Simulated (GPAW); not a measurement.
## LiBr (Fm-3m): how ε∞ follows the gap

The empty bands of LiBr (Fm-3m) are shifted up rigidly by Δ, and ε∞ is computed for each shift.

It takes space group Fm-3m (No. 225, cubic). The conventional cell has a = 5.501 Å, b = 5.501 Å, c = 5.501 Å, α = 90.00°, β = 90.00°, γ = 90.00°. Br on site b is surrounded by 6 Li at 2.75 Å. Li on site a has 6 Br at 2.75 Å as nearest neighbours.

Method: GPAW 26.7.0, PBE, RPA, k-mesh 11×11×11, local fields up to 50 eV, Lorentzian half width 0.15 eV.

Launch of the response step: `OMP_NUM_THREADS=1 python df.py`. The series took 2.1 min in all, its band step included, on 1 thread of Arm Neoverse V1, on a shared host.

| Δ (eV) | ε∞ |
| --- | --- |
| 0.00 | 3.138 |
| 0.40 | 3.050 |
| 0.80 | 2.970 |
| 1.20 | 2.897 |
| 1.60 | 2.829 |
| 2.00 | ? |

With one effective transition at E₀ and fixed dipole strength, ε∞ − 1 = A/(E₀ + Δ), so 1/(ε∞ − 1) is linear in Δ.

Working, on the rows shown:

| x = Δ (eV) | y = 1/(ε∞ − 1) |
| --- | --- |
| 0 | 0.467727 |
| 0.4 | 0.487805 |
| 0.8 | 0.507614 |
| 1.2 | 0.527148 |
| 1.6 | 0.546747 |

Means: x̄ = 0.8, ȳ = 0.50741. Σ(x − x̄)(y − ȳ) = 0.07895, Σ(x − x̄)² = 1.6. Slope = 0.07895 / 1.6 = 0.04935; intercept = ȳ − slope · x̄ = 0.46793. Turned back into ε∞, the line misses the rows shown by at most 0.00094.

Predict the last column of the withheld row from the fit.

At x = 2 the line gives y = 0.56662, that is 2.765. The run gave 2.767, so the extrapolation is off by 0.0022, 0.6 % of the range in the table.

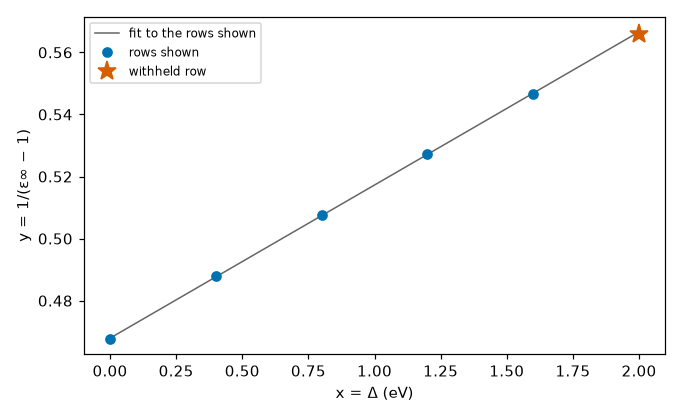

Refitted with all rows, the slope is 0.0491 and the intercept 0.46806. These give E₀ = intercept/slope = 9.5 eV, far above the least direct gap of 4.94 eV: most of the screening comes from transitions well over the edge. Over the first step ε∞ falls by 7 % per eV. Excitons are left out; PBE gaps are as a rule too small. The values come from a sum over the points of one k-mesh and carry its error, which grows as the direct gap shrinks. Spin-orbit coupling is left out.
